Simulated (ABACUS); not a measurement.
Band-structure run, with input and output: GaAs (part 1 of 2)

GaAs (P6₃mc, 4 atoms in the cell), computed with Kohn-Sham DFT of a periodic cell, PBE, unnamed-code NC PBE, no spin polarisation (ABACUS 3.10.1).

The structure derives from a Materials Project entry. It belongs to a series of runs on one base structure; here: bands on the converged density.

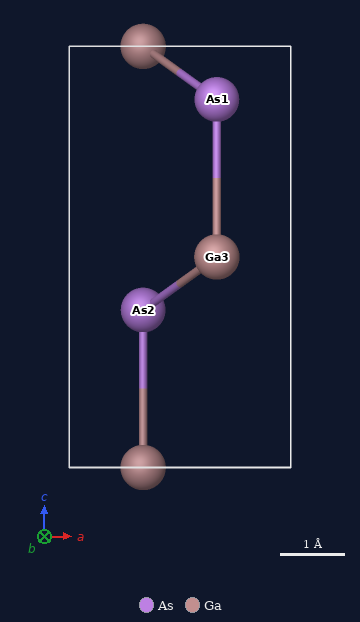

**Figure 1.** The input geometry (ball-and-stick view of the cell of the calculation, along the b axis; atoms are numbered from 1 in the order of the input). Near neighbours in the crystal (not all of them lie inside the picture): As has 4 Ga at 2.45 to 2.46 Å; Ga has 4 As at 2.45 to 2.46 Å.

The input:
```
INPUT_PARAMETERS
suffix              GaAs
calculation         nscf
basis_type          pw
pseudo_dir          ./
symmetry            -1
dft_functional      pbe
ecutwfc             84.0
pseudo_rcut         10
nspin               1
nbands              40
ks_solver           dav
smearing_method     fd
smearing_sigma      0.00367493
scf_thr             1e-08
scf_nmax            100
mixing_type         broyden
mixing_beta         0.7
init_chg            file
pw_diag_thr         1e-07
out_band            1
kpar                4
```

File STRU:
```
ATOMIC_SPECIES
As 74.9216 As.upf
Ga 69.7230 Ga.upf

LATTICE_CONSTANT
1.8897261246

LATTICE_VECTORS
3.9935904432 0.0000000000 0.0000000000
-1.9967952216 3.4585507761 0.0000000000
0.0000000000 0.0000000000 6.5861091900

ATOMIC_POSITIONS
Direct

As
0.0
2
0.6666666667 0.3333333333 0.8740159000 1 1 1
0.3333333333 0.6666666667 0.3740159000 1 1 1

Ga
0.0
2
0.6666666667 0.3333333333 0.4999841000 1 1 1
0.3333333333 0.6666666667 0.9999841000 1 1 1
```

File KPT:
```
K_POINTS
12
Line
0.00000000 0.00000000 0.00000000 10 // G
0.50000000 0.00000000 0.00000000 10 // M
0.33333333 0.33333333 0.00000000 10 // K
0.00000000 0.00000000 0.00000000 10 // G
0.00000000 0.00000000 0.50000000 10 // A
0.50000000 0.00000000 0.50000000 10 // L
0.33333333 0.33333333 0.50000000 10 // H
0.00000000 0.00000000 0.50000000 1 // A
0.50000000 0.00000000 0.50000000 10 // L
0.50000000 0.00000000 0.00000000 1 // M
0.33333333 0.33333333 0.00000000 10 // K
0.33333333 0.33333333 0.50000000 1 // H
```

Run on 4 threads of Intel Xeon (Sapphire Rapids), 16 GiB of memory available, shared host.

Launch command:
```bash
OMP_NUM_THREADS=1 mpirun -np 4 abacus > log
```

Output:
```
ABACUS v3.10.1

               Atomic-orbital Based Ab-initio Computation at UStc

 ------------------------------------------------------------------------------------

 READING GENERAL INFORMATION
                           global_out_dir = OUT.GaAs/
                           global_in_card = INPUT
                               pseudo_dir = ./
                              orbital_dir =
                                    DSIZE = 4
                                    GSIZE = 1

 READING UNITCELL INFORMATION
                                    ntype = 2
                  lattice constant (Bohr) = 1.88973
              lattice constant (Angstrom) = 1

 READING ATOM TYPE 1
                               atom label = As
                      L=0, number of zeta = 1
                      L=1, number of zeta = 1
                      L=2, number of zeta = 1
             number of atom for this type = 2

 READING ATOM TYPE 2
                               atom label = Ga
                      L=0, number of zeta = 1
                      L=1, number of zeta = 1
                      L=2, number of zeta = 1
             number of atom for this type = 2

                        TOTAL ATOM NUMBER = 4
DIRECT COORDINATES
    atom                   x                   y                   z     mag                  vx                  vy                  vz
taud_As1            0.6666666667        0.3333333333        0.8740159000  0.0000        0.0000000000        0.0000000000        0.0000000000
taud_As2            0.3333333333        0.6666666667        0.3740159000  0.0000        0.0000000000        0.0000000000        0.0000000000
taud_Ga1            0.6666666667        0.3333333333        0.4999841000  0.0000        0.0000000000        0.0000000000        0.0000000000
taud_Ga2            0.3333333333        0.6666666667        0.9999841000  0.0000        0.0000000000        0.0000000000        0.0000000000

                          Volume (Bohr^3) = 613.88
                             Volume (A^3) = 90.9675

 Lattice vectors: (Cartesian coordinate: in unit of a_0)
             +3.99359                  +0                  +0
              -1.9968            +3.45855                  +0
                   +0                  +0            +6.58611
 Reciprocal vectors: (Cartesian coordinate: in unit of 2 pi/a_0)
            +0.250401           +0.144569                  -0
                   -0           +0.289138                  -0
                   +0                  -0           +0.151835
 The esolver type has been set to : ksdft_pw

                PAO radial cut off (Bohr) = 10

 Read in pseudopotential file is As.upf
                     pseudopotential type = NC
          exchange-correlation functional = PBE
                 nonlocal core correction = 1
                        valence electrons = 15
                                     lmax = 2
                           number of zeta = 3
                     number of projectors = 6
                           L of projector = 0
                           L of projector = 0
                           L of projector = 1
                           L of projector = 1
                           L of projector = 2
                           L of projector = 2
                PAO radial cut off (Bohr) = 10

 Read in pseudopotential file is Ga.upf
                     pseudopotential type = NC
          exchange-correlation functional = PBE
                 nonlocal core correction = 1
                        valence electrons = 13
                                     lmax = 2
                           number of zeta = 3
                     number of projectors = 6
                           L of projector = 0
                           L of projector = 0
                           L of projector = 1
                           L of projector = 1
                           L of projector = 2
                           L of projector = 2
     initial pseudo atomic orbital number = 36

 SETUP THE ELECTRONS NUMBER
            electron number of element As = 15
      total electron number of element As = 30
            electron number of element Ga = 13
      total electron number of element Ga = 26
            AUTOSET number of electrons:  = 56
                           occupied bands = 28
                                   NBANDS = 40
                                   NLOCAL = 36

%%%%%%%%%%%%%%%%%%%%%%%%%%%%%%%%%%%%%%%%%%%%%%%%%%%%%%%%%%%%%%%%%%%%%%%%%%%%%%%%%%%%%%%%%%%%%%%%%%%%%%%%%%
 Warning: the number of valence electrons in pseudopotential > 5 for As: [Ar] 3d10 4s2 4p3
 Warning: the number of valence electrons in pseudopotential > 3 for Ga: [Ar] 3d10 4s2 4p1
 Pseudopotentials with additional electrons can yield (more) accurate outcomes, but may be less efficient.
 If you're confident that your chosen pseudopotential is appropriate, you can safely ignore this warning.
%%%%%%%%%%%%%%%%%%%%%%%%%%%%%%%%%%%%%%%%%%%%%%%%%%%%%%%%%%%%%%%%%%%%%%%%%%%%%%%%%%%%%%%%%%%%%%%%%%%%%%%%%%

 SETUP THE PLANE WAVE BASIS
 energy cutoff for charge/potential (unit:Ry) = 336
            fft grid for charge/potential = [ 45, 45, 75 ]
                        fft grid division = [ 1, 1, 1 ]
        big fft grid for charge/potential = [ 45, 45, 75 ]
                                     nbxx = 151875
                                     nrxx = 151875

 SETUP PLANE WAVES FOR CHARGE/POTENTIAL
                    number of plane waves = 63829
                         number of sticks = 1309

 PARALLEL PW FOR CHARGE/POTENTIAL
     PROC   COLUMNS(POT)             PW
        1           1309          63829
 --------------- sum -------------------
        1           1309          63829
                            number of |g| = 2876
                                  max |g| = 30.3875
                                  min |g| = 0

----------- Double Check Mixing Parameters Begin ------------
mixing_type: broyden
mixing_beta: 0.7
mixing_gg0: 1
mixing_gg0_min: 0.1
mixing_ndim: 8
----------- Double Check Mixing Parameters End ------------

 SETUP K-POINTS
                                    nspin = 1
                                   nkstot = 93
K-POINTS DIRECT COORDINATES
 KPOINTS    DIRECT_X    DIRECT_Y    DIRECT_Z  WEIGHT
       1  0.00000000  0.00000000  0.00000000  1.0000
       2  0.05000000  0.00000000  0.00000000  1.0000
       3  0.10000000  0.00000000  0.00000000  1.0000
       4  0.15000000  0.00000000  0.00000000  1.0000
       5  0.20000000  0.00000000  0.00000000  1.0000
       6  0.25000000  0.00000000  0.00000000  1.0000
       7  0.30000000  0.00000000  0.00000000  1.0000
       8  0.35000000  0.00000000  0.00000000  1.0000
       9  0.40000000  0.00000000  0.00000000  1.0000
      10  0.45000000  0.00000000  0.00000000  1.0000
      11  0.50000000  0.00000000  0.00000000  1.0000
      12  0.48333333  0.03333333  0.00000000  1.0000
      13  0.46666667  0.06666667  0.00000000  1.0000
      14  0.45000000  0.10000000  0.00000000  1.0000
      15  0.43333333  0.13333333  0.00000000  1.0000
      16  0.41666666  0.16666666  0.00000000  1.0000
      17  0.40000000  0.20000000  0.00000000  1.0000
      18  0.38333333  0.23333333  0.00000000  1.0000
      19  0.36666666  0.26666666  0.00000000  1.0000
      20  0.35000000  0.30000000  0.00000000  1.0000
      21  0.33333333  0.33333333  0.00000000  1.0000
      22  0.30000000  0.30000000  0.00000000  1.0000
      23  0.26666666  0.26666666  0.00000000  1.0000
      24  0.23333333  0.23333333  0.00000000  1.0000
      25  0.20000000  0.20000000  0.00000000  1.0000
      26  0.16666666  0.16666666  0.00000000  1.0000
      27  0.13333333  0.13333333  0.00000000  1.0000
      28  0.10000000  0.10000000  0.00000000  1.0000
      29  0.06666667  0.06666667  0.00000000  1.0000
      30  0.03333333  0.03333333  0.00000000  1.0000
[... 63 further k points ...]

           k-point number in this process = 24
       minimum distributed K point number = 23

[... K-POINTS CARTESIAN COORDINATES: 24 rows ...]

[... K-POINTS DIRECT COORDINATES: 24 rows ...]

 SETUP PLANE WAVES FOR WAVE FUNCTIONS
     energy cutoff for wavefunc (unit:Ry) = 84
              fft grid for wave functions = [ 45, 45, 75 ]
                    number of plane waves = 9525
                         number of sticks = 367

 PARALLEL PW FOR WAVE FUNCTIONS
     PROC   COLUMNS(POT)             PW
        1            367           9525
 --------------- sum -------------------
        1            367           9525

 SETUP NONLOCAL PSEUDOPOTENTIALS IN PLANE WAVE BASIS
 As non-local projectors:
 projector 1 L=0
 projector 2 L=0
 projector 3 L=1
 projector 4 L=1
 projector 5 L=2
 projector 6 L=2
 Ga non-local projectors:
 projector 1 L=0
 projector 2 L=0
 projector 3 L=1
 projector 4 L=1
 projector 5 L=2
 projector 6 L=2
      TOTAL NUMBER OF NONLOCAL PROJECTORS = 72

 Init Non-Local PseudoPotential table :
 Init Non-Local-Pseudopotential done.

                                     npwx = 8012

 Make real space PAO into reciprocal space.
       max mesh points in Pseudopotential = 1001
     dq(describe PAO in reciprocal space) = 0.01
                                    max q = 1104

 number of pseudo atomic orbitals for As is 3
WARNING: norm of atomic wavefunction # 3 of atomic type As is 0.99996, renormalized

 number of pseudo atomic orbitals for Ga is 3
WARNING: norm of atomic wavefunction # 2 of atomic type Ga is 0.999997, renormalized
WARNING: norm of atomic wavefunction # 3 of atomic type Ga is 0.998668, renormalized

 -------------------------------------------
 NONSELF-CONSISTENT
 -------------------------------------------
                                 init_chg = file
 try to read charge from file
 Read in the charge density: OUT.GaAs//GaAs-CHARGE-DENSITY.restart

 PW ALGORITHM --------------- ION=   1  ELEC=   1--------------------------------

 k(1/93) Iter steps (avg)=12 threshold=1e-07

 k(2/93) Iter steps (avg)=12 threshold=1e-07

 k(3/93) Iter steps (avg)=12 threshold=1e-07

 k(4/93) Iter steps (avg)=11 threshold=1e-07
 k(5/93) Iter steps (avg)=11 threshold=1e-07

 k(6/93) Iter steps (avg)=11 threshold=1e-07

 k(7/93) Iter steps (avg)=12 threshold=1e-07

 k(8/93) Iter steps (avg)=11 threshold=1e-07
 k(9/93) Iter steps (avg)=11 threshold=1e-07
 k(10/93) Iter steps (avg)=11 threshold=1e-07
```
